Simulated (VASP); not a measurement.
# Lattice of Ba2BeN2 across functionals and dispersion corrections

Aim: relax Ba2BeN2 with several functionals and dispersion schemes, and compare the cells. The levels: PBE, LDA, PBEsol, r2SCAN, PBE + D3(BJ), SCAN, PBE + TS and PBE + D4. The cell is invented: it takes the structure of a Materials Project entry for Ba2CaN2 (space group 164 there), with some of its atoms replaced by other elements, volume scaled by an estimate. It may not be a known or stable phase. LASPH is on for some levels and off for others; the table marks which.

Main program and level: VASP 6.6.1; PBE; plane waves and PAW (Ba_sv, N, Be), in the first sound run; inputs show where later runs differ.

## Step 1: Set-up

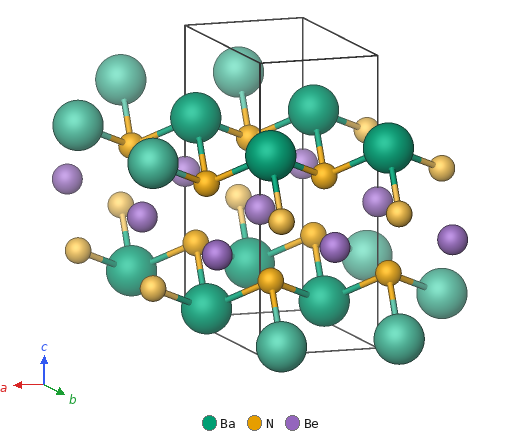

The starting structure, seen from a free direction (barium teal, nitrogen orange, beryllium purple). 2×2×1 cells are drawn. Some periodic images of atoms are drawn too.

## Step 2: Rough relaxation of the start cell

The start is only an estimate, so a cheap relaxation brings it near a minimum before any careful run. PBE, the usual starting point, adds the gradient of the density.

Contents of INCAR:

```
SYSTEM = Ba2BeN2
PREC = Normal
ENCUT = 520
EDIFF = 1E-05
NELM = 60
ISMEAR = -1
SIGMA = 0.05
LREAL = .FALSE.
ALGO = Fast
GGA = PE
NBANDS = 22
LORBIT = 11
LWAVE = .FALSE.
LCHARG = .FALSE.
KPAR = 2
IBRION = 2
NSW = 40
ISIF = 3
EDIFFG = -0.04
```

Contents of POSCAR:

```
Ba2BeN2
1.0
    3.6201890000      0.0000000000      0.0000000000
   -1.8100950000      3.1351760000      0.0000000000
    0.0000000000      0.0000000000      9.7399350000
Ba N Be
2 2 1
Direct
    0.6666666700      0.3333333300      0.2210150000
    0.3333333300      0.6666666700      0.7789850000
    0.6666666700      0.3333333300      0.6490590000
    0.3333333300      0.6666666700      0.3509410000
    0.0000000000      0.0000000000      0.5000000000
```

Contents of KPOINTS:

```
Automatic mesh
0
Gamma
5 5 2
0 0 0
```

Potentials, in the order of the species: Ba_sv, N and Be (PBE family, release 64).

Launch:

```sh
$ mpirun -np 2 vasp_std
```

Numbers of over 12 decimals in the logs are rounded to 6 here.

What it wrote:

```text
[banner, memory and clock lines left out]
running    2 mpi-ranks, on    1 nodes
 distrk:  each k-point on    1 cores,    2 groups
 distr:  one band on    1 cores,    1 groups

 POSCAR found type information on POSCAR BaN Be
 POSCAR found :  3 types and       5 ions
 LDA part: xc-table for (Slater+PW92), standard interpolation
 POSCAR, INCAR and KPOINTS ok, starting setup
 FFT: planning ... GRIDC
 FFT: planning ... GRID_SOFT
 FFT: planning ... GRID
 WAVECAR not read
 entering main loop
       N       E                     dE             d eps       ncg     rms          rms(c)
DAV:   1     0.223837455333E+03    0.22384E+03   -0.14671E+04   440   0.129E+03
DAV:   2    -0.111991390163E+02   -0.23504E+03   -0.21920E+03   624   0.260E+02
DAV:   3    -0.300412379459E+02   -0.18842E+02   -0.18579E+02   624   0.815E+01
DAV:   4    -0.306093568678E+02   -0.56812E+00   -0.56682E+00   676   0.132E+01
DAV:   5    -0.306233804395E+02   -0.14024E-01   -0.14020E-01   584   0.182E+00    0.183E+01
RMM:   6    -0.227146582139E+02    0.79087E+01   -0.35269E+01   451   0.214E+01    0.132E+01
RMM:   7    -0.220130019183E+02    0.70166E+00   -0.37408E+00   445   0.117E+01    0.576E+00
RMM:   8    -0.218084506346E+02    0.20455E+00   -0.21008E+00   511   0.534E+00    0.205E+00
RMM:   9    -0.217822117022E+02    0.26239E-01   -0.25395E-01   549   0.279E+00    0.565E-01
RMM:  10    -0.217909991073E+02   -0.87874E-02   -0.10228E-01   610   0.145E+00    0.261E-01
RMM:  11    -0.217939433023E+02   -0.29442E-02   -0.23945E-02   647   0.708E-01    0.114E-01
RMM:  12    -0.217951862404E+02   -0.12429E-02   -0.10216E-02   646   0.347E-01    0.718E-02
RMM:  13    -0.217955896054E+02   -0.40336E-03   -0.42566E-03   614   0.249E-01    0.397E-02
RMM:  14    -0.217957936416E+02   -0.20404E-03   -0.21419E-03   611   0.151E-01    0.247E-02
RMM:  15    -0.217958728889E+02   -0.79247E-04   -0.88534E-04   525   0.104E-01    0.160E-02
RMM:  16    -0.217959196302E+02   -0.46741E-04   -0.49841E-04   458   0.664E-02    0.621E-03
RMM:  17    -0.217959398201E+02   -0.20190E-04   -0.20726E-04   407   0.411E-02    0.991E-03
RMM:  18    -0.217959514401E+02   -0.11620E-04   -0.12465E-04   351   0.289E-02    0.657E-03
RMM:  19    -0.217959557699E+02   -0.43298E-05   -0.52374E-05   288   0.194E-02
   1 F= -.21795956E+02 E0= -.21788956E+02  d E =-.217960E+02
 curvature:   0.00 expect dE= 0.000E+00 dE for cont linesearch  0.000E+00
 trial: gam= 0.00000 g(F)=  0.341E+00 g(S)=  0.317E+00 ort = 0.000E+00 (trialstep = 0.100E+01)
 search vector abs. value=  0.658E+00
 bond charge predicted
       N       E                     dE             d eps       ncg     rms          rms(c)
DAV:   1    -0.226691692867E+02   -0.87322E+00   -0.95294E+01   440   0.604E+01    0.451E+00
RMM:   2    -0.223908596937E+02    0.27831E+00   -0.20605E+00   440   0.955E+00    0.230E+00
RMM:   3    -0.222821706754E+02    0.10869E+00   -0.40125E-01   455   0.416E+00    0.120E+00
RMM:   4    -0.222481101815E+02    0.34060E-01   -0.14784E-01   481   0.194E+00    0.683E-01
RMM:   5    -0.222448741542E+02    0.32360E-02   -0.32304E-02   507   0.102E+00    0.223E-01
RMM:   6    -0.222458058053E+02   -0.93165E-03   -0.10946E-02   608   0.422E-01    0.761E-02
RMM:   7    -0.222460307451E+02   -0.22494E-03   -0.23176E-03   641   0.194E-01    0.209E-02
RMM:   8    -0.222461457764E+02   -0.11503E-03   -0.11560E-03   606   0.982E-02    0.134E-02
RMM:   9    -0.222461826809E+02   -0.36905E-04   -0.37760E-04   490   0.588E-02    0.756E-03
RMM:  10    -0.222462044021E+02   -0.21721E-04   -0.23386E-04   394   0.363E-02    0.479E-03
RMM:  11    -0.222462126336E+02   -0.82315E-05   -0.88142E-05   325   0.236E-02
   2 F= -.22246213E+02 E0= -.22234184E+02  d E =-.450257E+00
[... from here on, the cycles between the ionic steps are left out ...]
   3 F= -.22363357E+02 E0= -.22348314E+02  d E =-.567401E+00
   4 F= -.22561343E+02 E0= -.22547941E+02  d E =-.197986E+00
   5 F= -.22561973E+02 E0= -.22548401E+02  d E =-.198616E+00
   6 F= -.22589161E+02 E0= -.22575089E+02  d E =-.271880E-01
   7 F= -.22634587E+02 E0= -.22621147E+02  d E =-.726140E-01
   8 F= -.22662959E+02 E0= -.22649225E+02  d E =-.283718E-01
   9 F= -.22715771E+02 E0= -.22702072E+02  d E =-.811841E-01
  10 F= -.22669634E+02 E0= -.22655992E+02  d E =-.350468E-01
  11 F= -.22720616E+02 E0= -.22707273E+02  d E =-.860286E-01
  12 F= -.22732989E+02 E0= -.22719802E+02  d E =-.123736E-01
  13 F= -.22755411E+02 E0= -.22742477E+02  d E =-.347957E-01
  14 F= -.22745250E+02 E0= -.22732271E+02  d E =-.246346E-01
  15 F= -.22759412E+02 E0= -.22746578E+02  d E =-.387967E-01
  16 F= -.22761912E+02 E0= -.22749129E+02  d E =-.249931E-02
  17 F= -.22767115E+02 E0= -.22754458E+02  d E =-.770240E-02
  18 F= -.22767828E+02 E0= -.22755224E+02  d E =-.841565E-02
 curvature:  -0.22 expect dE=-0.315E-03 dE for cont linesearch -0.177E-03
 ZBRENT: bracketing found
 ZBRENT: interpolating
 opt :   2.3316  next Energy=   -22.769111 (dE=-0.970E-02)
 bond charge predicted
       N       E                     dE             d eps       ncg     rms          rms(c)
DAV:   1    -0.227742727253E+02   -0.64491E-02   -0.98850E-01   452   0.652E+00    0.427E-01
RMM:   2    -0.227706068511E+02    0.36659E-02   -0.13460E-02   476   0.736E-01    0.205E-01
RMM:   3    -0.227695527980E+02    0.10541E-02   -0.34295E-03   510   0.338E-01    0.163E-01
RMM:   4    -0.227690008038E+02    0.55199E-03   -0.20009E-03   499   0.238E-01    0.492E-02
RMM:   5    -0.227690268637E+02   -0.26060E-04   -0.34290E-04   543   0.979E-02    0.215E-02
RMM:   6    -0.227690382897E+02   -0.11426E-04   -0.10533E-04   448   0.456E-02    0.862E-03
RMM:   7    -0.227690412045E+02   -0.29148E-05   -0.21347E-05   322   0.210E-02
  19 F= -.22769041E+02 E0= -.22756442E+02  d E =-.962886E-02
 curvature:  -1.59 expect dE=-0.319E-03 dE for cont linesearch -0.549E-08
 trial: gam= 0.02314 g(F)=  0.131E-03 g(S)=  0.695E-04 ort = 0.621E-05 (trialstep = 0.721E+00)
 search vector abs. value=  0.207E-03
 reached required accuracy - stopping structural energy minimisation
```

It took 95 s on 2 MPI ranks of Intel Xeon Platinum 8259CL at 2.50GHz (Skylake/Cascade Lake), shared host; peak memory 0.33 GiB.

Lines that name or quote the potential files are left out of all logs, and their timing lines are given in words.

OUTCAR, selected parts (step 2):

```text
ion  position               nearest neighbor table
   1  0.667  0.333  0.221-   4 2.44   4 2.44   4 2.44   5 3.43   5 3.43   5 3.43
   2  0.333  0.667  0.779-   3 2.44   3 2.44   3 2.44   5 3.43   5 3.43   5 3.43
   3  0.667  0.333  0.649-   2 2.44   2 2.44   2 2.44
   4  0.333  0.667  0.351-   1 2.44   1 2.44   1 2.44
   5  0.000  0.000  0.500-   1 3.43   2 3.43   2 3.43   1 3.43   1 3.43   2 3.43

  LATTYP: Found a hexagonal cell.
 ALAT       =     3.6201890000
 C/A-ratio  =     2.6904493108

 Subroutine GETGRP returns: Found 12 space group operations
 (whereof 12 operations were pure point group operations)

The static configuration has the point symmetry D_3d.

 Found     10 irreducible k-points:

   k-points           NKPTS =     10   k-points in BZ     NKDIM =     10   number of bands    NBANDS=     22

   dimension x,y,z NGX =    20 NGY =   20 NGZ =   54
   dimension x,y,z NGXF=    40 NGYF=   40 NGZF=  108

   ENCUT  =  520.0 eV  38.22 Ry    6.18 a.u.   6.73  6.73 18.11*2*pi/ulx,y,z

   NELECT =      32.0000    total number of electrons

 k-points in reciprocal lattice and weights: Automatic mesh
   0.00000000  0.00000000  0.00000000       0.020
   0.20000000  0.00000000  0.00000000       0.120
   0.40000000 -0.00000000  0.00000000       0.120
   0.20000000  0.20000000  0.00000000       0.120
   0.40000000  0.20000000  0.00000000       0.120
   0.00000000  0.00000000  0.50000000       0.020
   0.20000000  0.00000000  0.50000000       0.120
   0.40000000 -0.00000000  0.50000000       0.120
   0.20000000  0.20000000  0.50000000       0.120
   0.40000000  0.20000000  0.50000000       0.120

 average (electrostatic) potential at core
       1 -36.4321       2 -36.4321       3 -64.9666       4 -64.9666       5 -37.8126

 E-fermi :   2.6033

 k-point     1 :       0.0000    0.0000    0.0000
  band No.  band energies     occupation
    ...
     13       1.0340      2.00000
     14       1.2341      2.00000
     15       1.2341      2.00000
     16       1.7656      2.00000
     17       1.7765      2.00000
     18       4.5054      0.00000
     19       4.9542      0.00000
     20       6.2701      0.00000
     21       6.9801      0.00000
     22       6.9801      0.00000

 k-point     2 :       0.2000    0.0000    0.0000
  band No.  band energies     occupation
    ...
     13       0.7483      2.00000
     14       1.0293      2.00000
     15       1.7414      2.00000
     16       2.2934      1.99594
     17       2.4694      1.87149
     18       4.8727      0.00000
     19       5.2310      0.00000
     20       5.6543      0.00000
     21       6.4315      0.00000
     22       6.7660      0.00000

 k-point     3 :       0.4000   -0.0000    0.0000
  band No.  band energies     occupation
    ...
     12       0.2934      2.00000
     13       0.4672      2.00000
     14       0.7636      2.00000
     15       2.1003      1.99991
     16       2.3114      1.99419
     17       3.5840      0.00000
     18       4.8593      0.00000
     19       5.0130      0.00000
     20       5.7127      0.00000
     21       6.2823      0.00000
    ...

  Total       -0.0597997     -0.0597997     -0.0071047      0.0000000     -0.0000000     -0.0000000
  in kB       -0.8347917     -0.8347918     -0.0991801      0.0000001     -0.0000000     -0.0000000
  external PRESSURE =      -0.5895879 kB  Pullay stress =       0.0000000 kB

  energy-cutoff  :      520.00
  volume of cell :      114.77
      direct lattice vectors                 reciprocal lattice vectors
     3.704748049 -0.000000009  0.000000000     0.269923889  0.155840655 -0.000000000
    -1.852374544  3.208406308  0.000000000     0.000000001  0.311681223 -0.000000000
     0.000000000  0.000000000  9.655695498    -0.000000000 -0.000000000  0.103565818

 POSITION                                       TOTAL-FORCE (eV/Angst)
 -----------------------------------------------------------------------------------
      1.85237      1.06947      2.50796         0.000000      0.000000      0.021224
     -0.00000      2.13894      7.14774        -0.000000     -0.000000     -0.021224
      1.85237      1.06947      5.80364         0.000000      0.000000      0.030085
     -0.00000      2.13894      3.85206        -0.000000     -0.000000     -0.030085
      0.00000      0.00000      4.82785        -0.000000     -0.000000     -0.000000
 -----------------------------------------------------------------------------------
    total drift:                               -0.000000      0.000000      0.000000

  FREE ENERGIE OF THE ION-ELECTRON SYSTEM (eV)
  ---------------------------------------------------
  free  energy   TOTEN  =       -22.7690412045 eV

  energy  without entropy=      -22.7438421733  energy(sigma->0) =      -22.75644169

 reached required accuracy - stopping structural energy minimisation

 total charge
# of ion       s       p       d       tot
------------------------------------------
    1        2.051   5.528   0.614   8.193
    2        2.051   5.528   0.614   8.193
    3        1.287   2.256   0.000   3.543
    4        1.287   2.256   0.000   3.543
    5        0.289   0.358   0.000   0.647
--------------------------------------------------
tot          6.964  15.925   1.229  24.119

[... 3 further parts left out ...]
```

CONTCAR:

```
Ba2BeN2
   1.00000000000000
     3.7047480489491011   -0.0000000085257701    0.0000000000000001
    -1.8523745435369012    3.2084063077871967    0.0000000000000000
     0.0000000000000000    0.0000000000000001    9.6556954975920330
  Ba              N               Be
     2     2     1
Direct
     0.6666666699999979    0.3333333300000021    0.2597388675026566
     0.3333333300000021    0.6666666699999979    0.7402611324973433
     0.6666666699999979    0.3333333300000021    0.6010582652625512
     0.3333333300000021    0.6666666699999979    0.3989417347374487
     0.0000000000000000    0.0000000000000000    0.5000000000000000
```

The run has no spin, yet a partly filled p shell of the light anion may carry a moment. The k-mesh is coarse for a metal. Harder data sets than Ba_sv exist (the GW ones), and pressures, volumes and forces can shift noticeably with them. This relaxation is a rough one on cheap settings, only to bring the start near its minimum. The run keeps the 12 symmetry operations of its start, so it cannot find a distortion of lower symmetry.

The steps of the relaxation:

```
step  energy less that of the first step (eV)  largest force (eV/Å)  pressure (GPa)  volume (Å³)
   1                                   0.0000                1.8781            0.55       110.55
   2                                  -0.4503                0.8853           -2.49       111.59
   3                                  -0.5674                0.9526           -4.28       112.24
   4                                  -0.7654                0.3842            0.81       101.80
   5                                  -0.7660                0.3770            0.43       102.31
   6                                  -0.7932                0.2473            0.40       102.38
   7                                  -0.8386                0.4346            0.31       102.56
   8                                  -0.8670                0.3323            0.62       103.21
   9                                  -0.9198                0.0454            1.67       105.04
  10                                  -0.8737                0.5923            4.19       108.41
  11                                  -0.9247                0.2235            2.60       106.21
  12                                  -0.9370                0.1680            2.24       107.42
  13                                  -0.9595                0.1010            1.05       111.07
  14                                  -0.9493                0.2997           -0.80       118.50
  15                                  -0.9635                0.1642            0.45       113.49
  16                                  -0.9660                0.1430            0.40       113.67
  17                                  -0.9712                0.0880            0.18       114.19
  18                                  -0.9719                0.0178           -0.24       115.23
  19                                  -0.9731                0.0301           -0.06       114.77
```

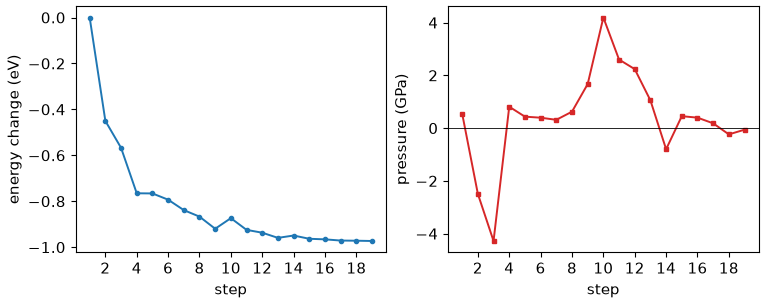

Energy and pressure along the relaxation.

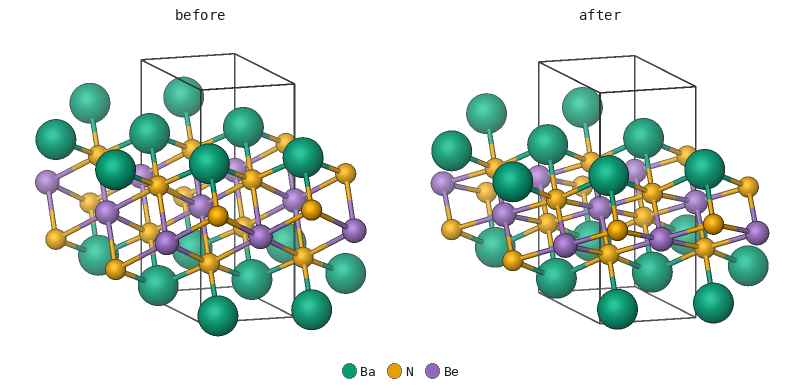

The structure before and after the relaxation, drawn at the same scale.

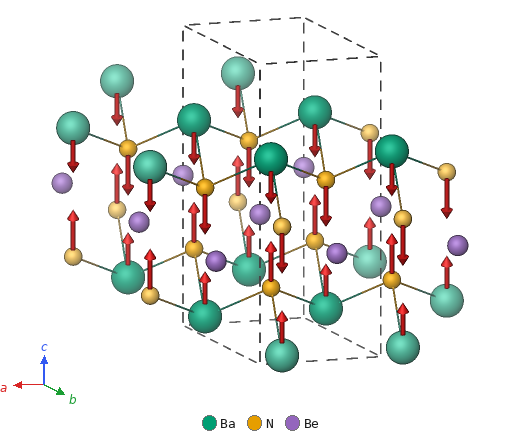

Displacements in the relaxation, exaggerated, measured against the changing cell; the longest in the cell stands for 0.46 Å. 2×2×1 cells are drawn. Some periodic images of atoms are drawn too.

```
conventional cell, symmetrised  before  after  change
                         a (Å)   3.620  3.705  +2.3 %
                         b (Å)   3.620  3.705  +2.3 %
                         c (Å)   9.740  9.656  -0.9 %
              volume (Å³/atom)   22.11  22.95  +3.8 %
```

The atoms that moved most (Å, as changes of fractional coordinates times the final cell):

```
atom     dx     dy      dz  length
  N3  0.000  0.000  -0.463   0.463
  N4  0.000  0.000   0.463   0.463
 Ba1  0.000  0.000   0.374   0.374
 Ba2  0.000  0.000  -0.374   0.374
```

The relaxed structure:

```xyz
5
Lattice="3.7047 0.0000 0.0000 -1.8524 3.2084 0.0000 0.0000 0.0000 9.6557" Properties=species:S:1:pos:R:3 pbc="T T T"
Ba    1.8524    1.0695    2.5080
Ba    0.0000    2.1389    7.1477
N     1.8524    1.0695    5.8036
N     0.0000    2.1389    3.8521
Be    0.0000    0.0000    4.8278
```

This step gave:

```
electrons                       : 32
bands                           : 22
irreducible k-points            : 10
symmetry operations             : 12
free energy (TOTEN)             : -22.77 eV
energy at zero smearing         : -22.76 eV
Fermi energy                    : 2.603 eV
pressure                        : -0.05896 GPa
metallic                        : yes
SCF cycles over all ionic steps : 190
```

It ends with a largest force of 0.030 eV/Å and a pressure of -0.06 GPa.

(Continued in part 2 of 5.)

[Lines on the potential files, build, host, timing and source positions are cut from VASP's logs without a mark.]

[Logs are printed without paths, hosts, clocks, repeated set-up lines and the standing remarks that a program may print on its own settings, such as how far it seeks lower states.]

[Hosts, paths, dates, database ids (printed as entryN), source tags and the programs' standing remarks are cut or masked in the printed files.]

[A measured line is paired with the nearest computed mode of its activity, which favours agreement.]

[In band tables of VASP the shares of atoms and orbitals are scaled to a sum of 1 inside the atoms' spheres.]
